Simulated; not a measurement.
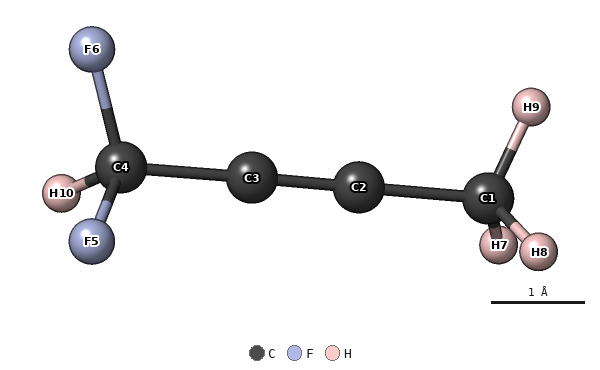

Figure 1. The starting structure (ball-and-stick view, seen at a tilt; atoms are numbered from 1 in the order of the input).

# C$_{4}$H$_{4}$F$_{2}$: molecular dynamics (part 1 of 2)

System: C$_{4}$H$_{4}$F$_{2}$, SMILES CC#CC(F)F.
Method: RKS BLYP/def2-SVP.

The geometry comes from this level: PBE0-D4/def2-TZVP. Figures and captions count atoms from 1; the log counts them from 0 in places.

**The program's output**
```
Functional definition: BLYP
  name "BLYP"
  cite "Becke, Phys. Rev. A 38, 3098 (1988) doi:10.1103/PhysRevA.38.3098"
  cite "Lee, Yang & Parr, Phys. Rev. B 37, 785 (1988) doi:10.1103/PhysRevB.37.785"
  parameter beta = 0.0042
  parameter a = 0.04918
  parameter b = 0.132
  parameter c = 0.2533
  parameter d = 0.349
  exchange = b88_x(beta = beta)
  correlation = lyp_c(a = a, b = b, c = c, d = d)
1160 factors; their error is unknown
mean field evaluation 1: about -9626.9175 eV, gradient 5.8e1 eV
mean field evaluation 2: about -9621.2053 eV, gradient 7.4e1 eV
mean field evaluation 4: about -9635.1925 eV, gradient 7.3e0 eV
mean field evaluation 8: about -9635.3108 eV, gradient 2.1e-1 eV
mean field evaluation 16: about -9635.2554 eV, gradient 2.2e-4 eV
mean field -9635.25542556 eV, -354.0891058787 hartree, gradient 5.7e-5 eV, S^2 0.000000; 0 other end points of the search recorded, 0 dependent functions left out
the calculation of the forces begins
reference -9635.25570976 eV, -354.0891163226 hartree; 23, 23 occupied and 81, 81 virtual orbitals, 1160 factors
md step     0: t =     0.00 fs  T =  1000.0 K  F+E_penalty+E_count = -9635.25542556 eV  E_kin = 1.034080 eV  conserved = -9634.22134557 eV  (28 SCF iters)
these checks for a lower state are left out or cut short: starts, cluster_reference, orbital_swaps, neighbouring_geometries, increment
1160 factors; their error is unknown
mean field -9635.23249581 eV, -354.0882632259 hartree, gradient 1.4e-5 eV, S^2 0.000000; 0 other end points of the search recorded, 0 dependent functions left out
the calculation of the forces begins
reference -9635.23277981 eV, -354.0882736627 hartree; 23, 23 occupied and 81, 81 virtual orbitals, 1160 factors
md step     1: t =     0.50 fs  T =   978.2 K  F+E_penalty+E_count = -9635.23249581 eV  E_kin = 1.011507 eV  conserved = -9634.22098849 eV  (32 SCF iters)
[... from here on the SCF iterations and repeated set-up lines of each step are left out, up to the last step ...]
md step     2: t =     1.00 fs  T =   928.6 K  F+E_penalty+E_count = -9635.18028557 eV  E_kin = 0.960220 eV  conserved = -9634.22006674 eV  (32 SCF iters)
md step     3: t =     1.50 fs  T =   864.7 K  F+E_penalty+E_count = -9635.11316624 eV  E_kin = 0.894210 eV  conserved = -9634.21896255 eV  (32 SCF iters)
md step     4: t =     2.00 fs  T =   802.8 K  F+E_penalty+E_count = -9635.04823559 eV  E_kin = 0.830122 eV  conserved = -9634.21812977 eV  (32 SCF iters)
md step     5: t =     2.50 fs  T =   754.9 K  F+E_penalty+E_count = -9634.99847336 eV  E_kin = 0.780666 eV  conserved = -9634.21784072 eV  (32 SCF iters)
md step     6: t =     3.00 fs  T =   725.9 K  F+E_penalty+E_count = -9634.96859589 eV  E_kin = 0.750606 eV  conserved = -9634.21804936 eV  (32 SCF iters)
md step     7: t =     3.50 fs  T =   712.9 K  F+E_penalty+E_count = -9634.95558282 eV  E_kin = 0.737188 eV  conserved = -9634.21848936 eV  (32 SCF iters)
md step     8: t =     4.00 fs  T =   709.6 K  F+E_penalty+E_count = -9634.95252946 eV  E_kin = 0.733773 eV  conserved = -9634.21889641 eV  (32 SCF iters)
md step     9: t =     4.50 fs  T =   709.5 K  F+E_penalty+E_count = -9634.95265354 eV  E_kin = 0.733697 eV  conserved = -9634.21915271 eV  (31 SCF iters)
md step    10: t =     5.00 fs  T =   708.1 K  F+E_penalty+E_count = -9634.95127190 eV  E_kin = 0.732253 eV  conserved = -9634.21928111 eV  (32 SCF iters)
md step    11: t =     5.50 fs  T =   702.7 K  F+E_penalty+E_count = -9634.94569742 eV  E_kin = 0.726680 eV  conserved = -9634.21935651 eV  (32 SCF iters)
md step    12: t =     6.00 fs  T =   691.7 K  F+E_penalty+E_count = -9634.93428107 eV  E_kin = 0.715284 eV  conserved = -9634.21942335 eV  (32 SCF iters)
md step    13: t =     6.50 fs  T =   673.9 K  F+E_penalty+E_count = -9634.91583251 eV  E_kin = 0.696899 eV  conserved = -9634.21945529 eV  (32 SCF iters)
md step    14: t =     7.00 fs  T =   649.2 K  F+E_penalty+E_count = -9634.89003465 eV  E_kin = 0.671295 eV  conserved = -9634.21936487 eV  (31 SCF iters)
md step    15: t =     7.50 fs  T =   619.3 K  F+E_penalty+E_count = -9634.85871211 eV  E_kin = 0.640392 eV  conserved = -9634.21905753 eV  (32 SCF iters)
md step    16: t =     8.00 fs  T =   589.4 K  F+E_penalty+E_count = -9634.82710666 eV  E_kin = 0.609439 eV  conserved = -9634.21852282 eV  (32 SCF iters)
md step    17: t =     8.50 fs  T =   567.5 K  F+E_penalty+E_count = -9634.80382139 eV  E_kin = 0.586890 eV  conserved = -9634.21791168 eV  (30 SCF iters)
md step    18: t =     9.00 fs  T =   562.8 K  F+E_penalty+E_count = -9634.79836499 eV  E_kin = 0.581960 eV  conserved = -9634.21752057 eV  (31 SCF iters)
md step    19: t =     9.50 fs  T =   580.5 K  F+E_penalty+E_count = -9634.81665084 eV  E_kin = 0.600279 eV  conserved = -9634.21763695 eV  (32 SCF iters)
md step    20: t =    10.00 fs  T =   618.8 K  F+E_penalty+E_count = -9634.85677460 eV  E_kin = 0.639880 eV  conserved = -9634.21832879 eV  (31 SCF iters)
md step    21: t =    10.50 fs  T =   667.6 K  F+E_penalty+E_count = -9634.90810457 eV  E_kin = 0.690379 eV  conserved = -9634.21935576 eV  (32 SCF iters)
md step    22: t =    11.00 fs  T =   712.2 K  F+E_penalty+E_count = -9634.95494092 eV  E_kin = 0.736503 eV  conserved = -9634.22028831 eV  (32 SCF iters)
md step    23: t =    11.50 fs  T =   739.2 K  F+E_penalty+E_count = -9634.98299275 eV  E_kin = 0.764345 eV  conserved = -9634.22074199 eV  (32 SCF iters)
md step    24: t =    12.00 fs  T =   741.7 K  F+E_penalty+E_count = -9634.98522100 eV  E_kin = 0.767011 eV  conserved = -9634.22056341 eV  (32 SCF iters)
md step    25: t =    12.50 fs  T =   722.3 K  F+E_penalty+E_count = -9634.96419802 eV  E_kin = 0.746923 eV  conserved = -9634.21989350 eV  (32 SCF iters)
md step    26: t =    13.00 fs  T =   690.3 K  F+E_penalty+E_count = -9634.92999316 eV  E_kin = 0.713784 eV  conserved = -9634.21909500 eV  (32 SCF iters)
md step    27: t =    13.50 fs  T =   656.9 K  F+E_penalty+E_count = -9634.89470947 eV  E_kin = 0.679303 eV  conserved = -9634.21855729 eV  (32 SCF iters)
md step    28: t =    14.00 fs  T =   630.1 K  F+E_penalty+E_count = -9634.86663114 eV  E_kin = 0.651580 eV  conserved = -9634.21846670 eV  (32 SCF iters)
md step    29: t =    14.50 fs  T =   611.5 K  F+E_penalty+E_count = -9634.84735562 eV  E_kin = 0.632323 eV  conserved = -9634.21871600 eV  (32 SCF iters)
md step    30: t =    15.00 fs  T =   597.8 K  F+E_penalty+E_count = -9634.83321633 eV  E_kin = 0.618134 eV  conserved = -9634.21903952 eV  (32 SCF iters)
md step    31: t =    15.50 fs  T =   584.2 K  F+E_penalty+E_count = -9634.81912888 eV  E_kin = 0.604135 eV  conserved = -9634.21922991 eV  (33 SCF iters)
md step    32: t =    16.00 fs  T =   567.7 K  F+E_penalty+E_count = -9634.80174836 eV  E_kin = 0.587023 eV  conserved = -9634.21924632 eV  (34 SCF iters)
md step    33: t =    16.50 fs  T =   547.3 K  F+E_penalty+E_count = -9634.78027447 eV  E_kin = 0.565912 eV  conserved = -9634.21917220 eV  (33 SCF iters)
md step    34: t =    17.00 fs  T =   523.5 K  F+E_penalty+E_count = -9634.75539337 eV  E_kin = 0.541382 eV  conserved = -9634.21911066 eV  (33 SCF iters)
md step    35: t =    17.50 fs  T =   497.2 K  F+E_penalty+E_count = -9634.72784217 eV  E_kin = 0.514127 eV  conserved = -9634.21910373 eV  (33 SCF iters)
md step    36: t =    18.00 fs  T =   468.4 K  F+E_penalty+E_count = -9634.69781017 eV  E_kin = 0.484378 eV  conserved = -9634.21910658 eV  (30 SCF iters)
md step    37: t =    18.50 fs  T =   437.6 K  F+E_penalty+E_count = -9634.66557815 eV  E_kin = 0.452516 eV  conserved = -9634.21901805 eV  (34 SCF iters)
md step    38: t =    19.00 fs  T =   406.6 K  F+E_penalty+E_count = -9634.63293574 eV  E_kin = 0.420409 eV  conserved = -9634.21875729 eV  (33 SCF iters)
md step    39: t =    19.50 fs  T =   379.4 K  F+E_penalty+E_count = -9634.60423230 eV  E_kin = 0.392375 eV  conserved = -9634.21835598 eV  (33 SCF iters)
md step    40: t =    20.00 fs  T =   362.2 K  F+E_penalty+E_count = -9634.58573452 eV  E_kin = 0.374497 eV  conserved = -9634.21800077 eV  (33 SCF iters)
md step    41: t =    20.50 fs  T =   359.6 K  F+E_penalty+E_count = -9634.58276177 eV  E_kin = 0.371839 eV  conserved = -9634.21795607 eV  (34 SCF iters)
md step    42: t =    21.00 fs  T =   372.1 K  F+E_penalty+E_count = -9634.59581668 eV  E_kin = 0.384757 eV  conserved = -9634.21837928 eV  (33 SCF iters)
md step    43: t =    21.50 fs  T =   393.5 K  F+E_penalty+E_count = -9634.61840302 eV  E_kin = 0.406872 eV  conserved = -9634.21916259 eV  (33 SCF iters)
md step    44: t =    22.00 fs  T =   412.7 K  F+E_penalty+E_count = -9634.63874703 eV  E_kin = 0.426766 eV  conserved = -9634.21995433 eV  (33 SCF iters)
md step    45: t =    22.50 fs  T =   418.8 K  F+E_penalty+E_count = -9634.64508057 eV  E_kin = 0.433065 eV  conserved = -9634.22035475 eV  (34 SCF iters)
md step    46: t =    23.00 fs  T =   406.3 K  F+E_penalty+E_count = -9634.63160623 eV  E_kin = 0.420176 eV  conserved = -9634.22014496 eV  (32 SCF iters)
md step    47: t =    23.50 fs  T =   378.5 K  F+E_penalty+E_count = -9634.60174703 eV  E_kin = 0.391422 eV  conserved = -9634.21940910 eV  (32 SCF iters)
md step    48: t =    24.00 fs  T =   346.0 K  F+E_penalty+E_count = -9634.56683195 eV  E_kin = 0.357771 eV  conserved = -9634.21849792 eV  (33 SCF iters)
md step    49: t =    24.50 fs  T =   321.8 K  F+E_penalty+E_count = -9634.54078871 eV  E_kin = 0.332721 eV  conserved = -9634.21784236 eV  (34 SCF iters)
these checks for a lower state are left out or cut short: starts, cluster_reference, orbital_swaps, neighbouring_geometries, increment
1160 factors; their error is unknown
mean field -9634.53367284 eV, -354.0625819554 hartree, gradient 2.3e-5 eV, S^2 0.000000; 0 other end points of the search recorded, 0 dependent functions left out
the calculation of the forces begins
reference -9634.53396581 eV, -354.0625927219 hartree; 23, 23 occupied and 81, 81 virtual orbitals, 1160 factors
1160 factors; their error is unknown
mean field evaluation 416: about -9634.5721 eV, gradient 2.8e0 eV
mean field -9634.53367284 eV, -354.0625819554 hartree, gradient 2.3e-5 eV, S^2 0.000000; 1 other end points of the search recorded, 0 dependent functions left out
the calculation of the forces begins
reference -9634.53396581 eV, -354.0625927219 hartree; 23, 23 occupied and 81, 81 virtual orbitals, 1160 factors
md step    50: t =    25.00 fs  T =   315.3 K  F+E_penalty+E_count = -9634.53367284 eV  E_kin = 0.326081 eV  conserved = -9634.21769955 eV  (29 SCF iters)
```

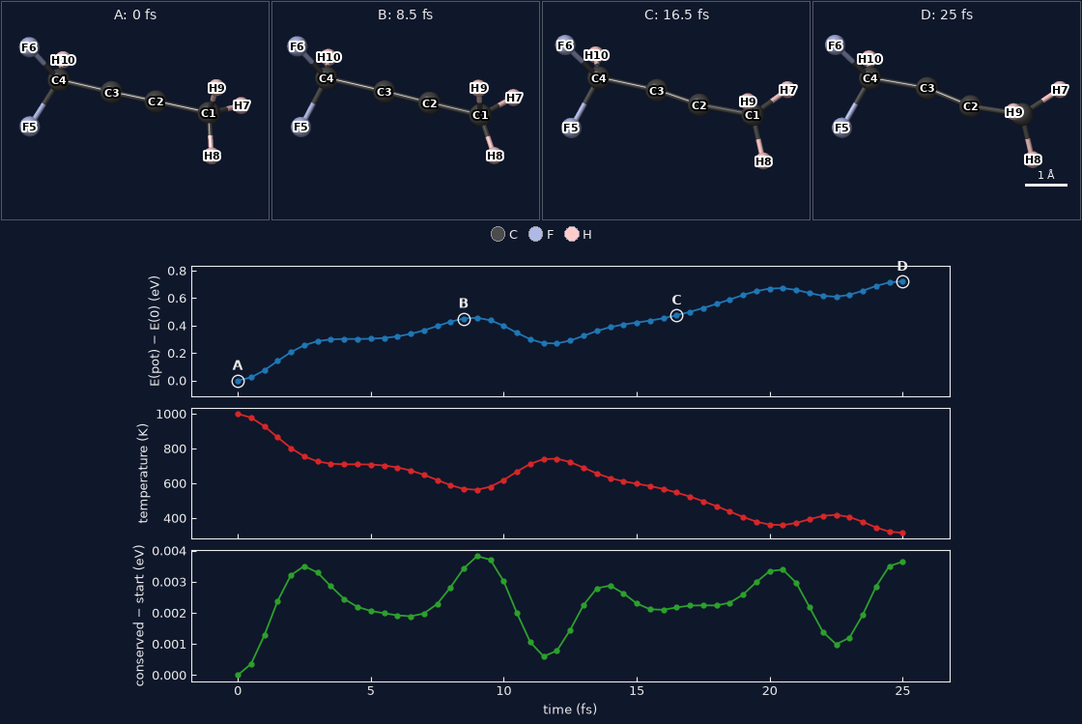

Figure 2. Frames of the molecular dynamics (ball-and-stick, seen at a tilt) above the curves, on which the letters mark them. The trajectory kept here has 51 frames over 25 fs. The temperature starts at 1000 K, ranges from 315 to 1000 K and averages 477 K over the second half. The potential energy ends 0.722 eV above its first value. The conserved quantity stays within 0.0038 eV. After an unweighted best fit of the last frame on the first, the root-mean-square displacement is 0.31 Å.

```
Total energy: -9634.53396581 eV, -354.0625927219 hartree
Atom 0 at    -0.605283    -1.625502     1.324359 Å, force     1.220200    -1.399963    -3.033764 eV/Å
Atom 1 at    -0.087965    -0.645292     0.247976 Å, force     1.205293     2.393032     0.641133 eV/Å
Atom 2 at     0.389883     0.354055    -0.376715 Å, force    -2.026478    -1.951675     1.680013 eV/Å
Atom 3 at     0.590877     1.565934    -1.205199 Å, force    -2.826370     1.130698     0.501853 eV/Å
Atom 4 at    -0.281411     1.547241    -2.298852 Å, force     0.555416    -0.188016     0.514625 eV/Å
Atom 5 at     0.312828     2.884387    -0.579143 Å, force     0.473568    -2.429449    -0.312459 eV/Å
Atom 6 at     0.206314    -2.181367     1.932944 Å, force    -0.786394     0.968276    -0.734930 eV/Å
Atom 7 at    -1.105122    -2.435586     0.658867 Å, force     0.346578     0.628086     1.161152 eV/Å
Atom 8 at    -1.373743    -1.195858     1.957125 Å, force    -0.363169     0.497453     0.432754 eV/Å
Atom 9 at     1.576539     1.629534    -1.550035 Å, force     2.201356     0.351558    -0.850376 eV/Å
Dipole moment:     0.098771    -0.593838     0.320766 e Å
```

**Trajectory as extended XYZ (Å, eV, eV/Å), 20 of the 51 frames kept, from step=0 to step=50**
```
10
Properties=species:S:1:pos:R:3:forces:R:3 step=0 time_fs=0.0 energy=-9635.25543 temperature=1000.0
C    -0.4810   -1.6129    1.2132    0.0450   0.1373  -0.1039
C    -0.1275   -0.4952    0.3650   -0.3925  -1.3198   0.9915
C     0.1503    0.4378   -0.3373    0.4228   1.2738  -0.9709
C     0.5403    1.5491   -1.1891    0.0206  -0.1948   0.1248
F    -0.1809    1.5523   -2.3401   -0.4809  -0.0664  -0.8753
F     0.3121    2.7361   -0.5693   -0.0955   0.8580   0.5062
H     0.3338   -2.3389    1.2616    0.3999  -0.4278   0.0671
H    -1.3693   -2.1205    0.8305   -0.4721  -0.3182  -0.1530
H    -0.6953   -1.2716    2.2285   -0.1271   0.1164   0.5637
H     1.6005    1.5127   -1.4599    0.6798  -0.0585  -0.1503
10
Properties=species:S:1:pos:R:3:forces:R:3 step=3 time_fs=1.5 energy=-9635.11317 temperature=864.7
C    -0.4968   -1.6124    1.2141    0.4129  -1.5157  -0.3428
C    -0.1234   -0.5047    0.3635   -0.7984  -2.2866   1.3307
C     0.1645    0.4158   -0.3366    0.9069   2.9327  -1.9870
C     0.5441    1.5737   -1.1940   -1.5060  -1.4091   0.9104
F    -0.1850    1.5505   -2.3342   -0.6649   0.0312  -1.0244
F     0.3140    2.7440   -0.5741   -0.2145   1.1199   0.6915
H     0.3645   -2.3553    1.3188   -0.6361   0.5607  -0.0713
H    -1.3867   -2.2157    0.8424    0.5486   0.6117   0.2274
H    -0.6986   -1.2208    2.2077   -0.3345   0.0269   0.7771
H     1.5577    1.5339   -1.4713    2.2861  -0.0717  -0.5114
10
Properties=species:S:1:pos:R:3:forces:R:3 step=5 time_fs=2.5 energy=-9634.99847 temperature=754.9
C    -0.5070   -1.6134    1.2144    0.5415  -2.1438  -0.0047
C    -0.1215   -0.5132    0.3637   -0.8677  -2.3306   1.1405
C     0.1748    0.4039   -0.3381    1.0105   3.3437  -2.1436
C     0.5453    1.5888   -1.1964   -1.5192  -2.0550   1.0396
F    -0.1881    1.5494   -2.3309   -0.7534   0.0966  -1.0713
F     0.3151    2.7499   -0.5769   -0.2872   1.2550   0.7894
H     0.3789   -2.3610    1.3563   -1.0541   0.9403  -0.1799
H    -1.3931   -2.2732    0.8525    0.9518   1.1081   0.3617
H    -0.7045   -1.1866    2.2027   -0.3903  -0.1641   0.5728
H     1.5541    1.5472   -1.4844    2.3681  -0.0503  -0.5045
10
Properties=species:S:1:pos:R:3:forces:R:3 step=8 time_fs=4.0 energy=-9634.95253 temperature=709.6
C    -0.5214   -1.6180    1.2150    0.6352  -2.2528   0.9203
C    -0.1199   -0.5293    0.3657   -0.6313  -1.4360   0.2040
C     0.1918    0.3910   -0.3434    0.8007   2.8924  -1.5882
C     0.5452    1.6083   -1.1987    0.0222  -2.7732   0.6220
F    -0.1935    1.5477   -2.3270   -0.8100   0.1914  -1.0502
F     0.3165    2.7601   -0.5803   -0.3787   1.3511   0.8762
H     0.3811   -2.3523    1.4090   -1.1987   1.0672  -0.2883
H    -1.3856   -2.3387    0.8741    1.0478   1.4822   0.3483
H    -0.7204   -1.1390    2.2044   -0.3918  -0.5567   0.0039
H     1.5878    1.5664   -1.5122    0.9046   0.0344  -0.0481
```

A run of the calculation behind this (10 atoms in its input) took 50 s of wall time on 4 threads of AMD EPYC 7R43. The command was `dft run in.yaml --threads 4 --pin off --events-out ev --progress --plain --max-ram 10444MiB`. The host was shared, and the program was a development build.
